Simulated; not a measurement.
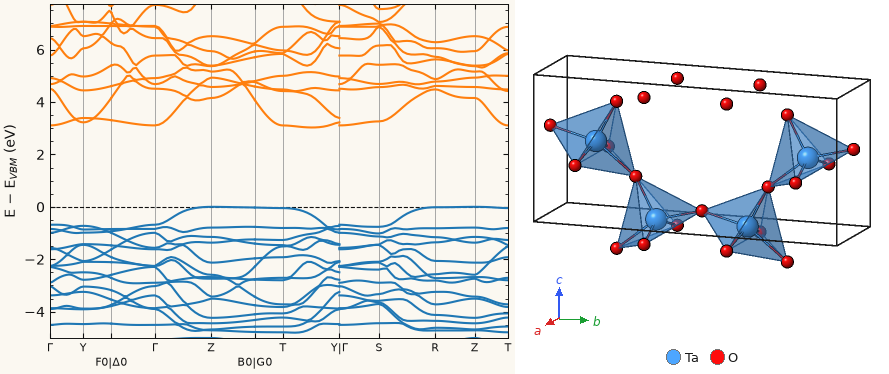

Band structure, beside the structure. Energies are counted from the top of the valence band.

Input of the run:

```
crystal:
  lattice:
    - [3.6652200143, 0.0, 0.0]
    - [0.0, 6.2016268031, 2.8840871704]
    - [0.0, -6.2016268031, 2.8840871704]
  atoms:
    - { symbol: Ta, position: [0.5, 0.340514694, 0.6417315296] }
    - { symbol: Ta, position: [0.5, 0.6417315296, 0.340514694] }
    - { symbol: O, position: [0.0, 0.4588294104, 0.7314729234] }
    - { symbol: O, position: [0.5, 0.408927179, 0.408927179] }
    - { symbol: O, position: [0.5, 0.4286791492, -0.0083580092] }
    - { symbol: O, position: [0.5, -0.0083580092, 0.4286791492] }
    - { symbol: O, position: [0.0, 0.7314729234, 0.4588294104] }
basis:
  ecutwfc: 420
kpoints:
  mp_grid: { grid: [6, 6, 6] }
  band_path:
    path:
      - [[0.0, 0.0, 0.0], [0.0, 0.5, -0.5], [0.0, 0.30406865, -0.69593135]]
      - [[0.0, -0.30406865, -0.30406865], [0.0, 0.0, 0.0], [-0.5, 0.0, 0.0], [-0.5, -0.30406865, -0.30406865]]
      - [[-0.5, 0.30406865, -0.69593135], [-0.5, 0.5, -0.5], [0.0, 0.5, -0.5]]
      - [[0.0, 0.0, 0.0], [0.0, 0.0, -0.5], [-0.5, 0.0, -0.5], [-0.5, 0.0, 0.0], [-0.5, 0.5, -0.5]]
    npoints: 14
hamiltonian:
  xc: pbe
scf:
  occupations: { method: gaussian, width: 0.02 }
  n_extra_bands: 17
output:
  forces: true
  stress: true
  eigenvalues: true
  populations: true
  dos: { projected: true, de: 0.02, nscf_kmesh: { grid: [9, 9, 9] } }
  bader: true
  write_density: true
  write_potential: true
  elf: true
  volumetric_format: npy
```

Command:
```bash
dft run input.yaml --threads 1 --pin off --max-ram 2560MiB --backend cpu --events-out ev --progress --plain --runs-dir out
```

> Is there a gap? Give its size, its kind and where the band edges lie.

A wide-gap semiconductor or insulator. The gap along this path is 3.03 eV and indirect, from the valence-band top at Z to the conduction-band bottom between T and Y; the smallest direct gap is 3.15 eV, at T.

> How much do the top valence band and the lowest conduction band disperse along the path?

The top valence band spans 0.9 eV and the lowest conduction band 1.7 eV.

> What are the direct gaps at Y, Z and T?

The direct gaps are 3.95 eV at Y, 4.15 eV at Z and 3.15 eV at T.

> How many bands meet at the valence-band top?

The top valence level at Z is a single band, not degenerate (spin aside).

The structure is an invented one, so it need not be a known or stable phase. Spin-orbit coupling is left out, which matters for Ta.

The PBE single point behind this (7 atoms in its input) needed 3.5 min on one thread of Arm Neoverse V2, with a peak memory of 0.73 GiB. The host was shared, and the program was a development build.
